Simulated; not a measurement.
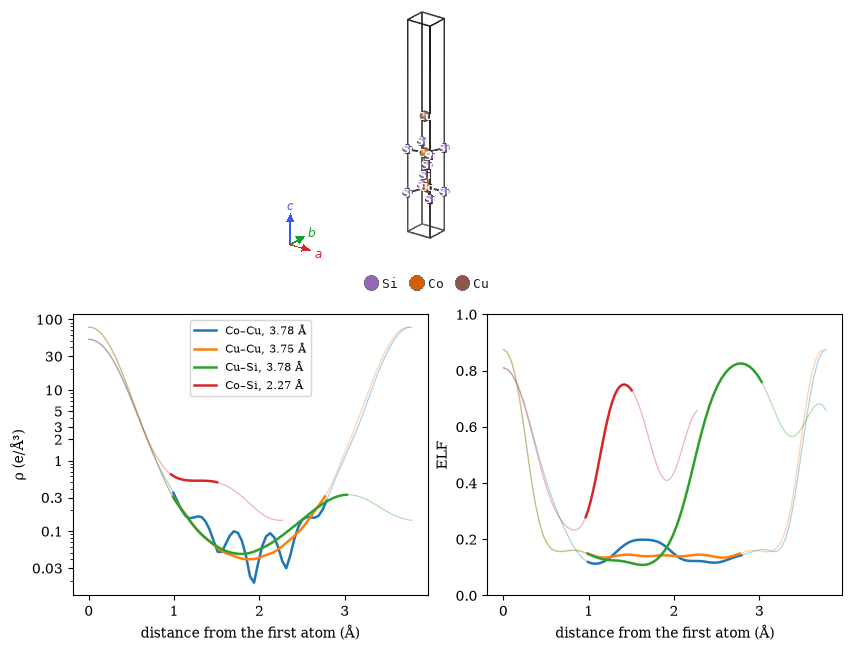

Figure 1: Co2CuSi4 (slab). Valence charge density (pseudo) and ELF along straight lines between neighbouring atoms. Thin, pale parts lie inside the atomic spheres. The structure is drawn too.

Not relaxed (largest force 0.7 eV/Å); computed without spin polarisation; PAW files of the earlier set (soft_1).

The calculation used DFT PBE+D3(BJ), scalar-relativistic, plane waves, PAW.

The density is the valence pseudo-density of a PAW calculation; it isn't the true density close to the nuclei.

```cif
data_structure
_symmetry_space_group_name_H-M 'P 1'
_symmetry_Int_Tables_number 1
_cell_length_a 3.7509
_cell_length_b 3.7509
_cell_length_c 21.9234
_cell_angle_alpha 90.000
_cell_angle_beta 90.000
_cell_angle_gamma 120.000
_cell_volume 267.13
loop_
_atom_site_label
_atom_site_type_symbol
_atom_site_fract_x
_atom_site_fract_y
_atom_site_fract_z
_atom_site_occupancy
Si1 Si 0.00000 0.00000 0.18245 1
Co1 Co 0.66667 0.33333 0.21738 1
Si2 Si 0.33333 0.66667 0.25230 1
Si3 Si 0.66667 0.33333 0.32092 1
Co2 Co 0.33333 0.66667 0.35783 1
Si4 Si 0.00000 0.00000 0.38878 1
Cu1 Cu 0.33333 0.66667 0.53018 1
```

**What can be read from the curves?**

Co–Cu (3.78 Å): the density is about 0.02 e/Å³ at the midpoint; the ELF is about 0.20 at the midpoint: no shared electron pair shows on this line.
Cu–Cu (3.75 Å): ρ is about 0.04 e/Å³ halfway; the ELF is about 0.15 at the midpoint (no localised pair shows between them).
Cu–Si (3.78 Å): ρ is about 0.05 e/Å³ halfway; the ELF peaks at about 0.85 in the valence shell of Si, 1.0 Å from its nucleus, and drops to about 0.10 between the two atoms.
Co–Si (2.27 Å): the density is about 0.53 e/Å³ at the midpoint; the ELF peaks at about 0.75 in the valence shell of Si, 0.9 Å from its nucleus, and is about 0.50 at the midpoint.

Cost: the PBE+D3(BJ) single point behind this (7 atoms in its input) took 23 s (wall time) on one thread of Arm Neoverse V2, with a peak memory of 0.47 GiB. Launch command: `dft run input.yaml --threads 1 --pin off --max-ram 3072MiB --backend cpu --events-out ev --progress --plain --runs-dir out`. The host was shared, and the program was a development build.
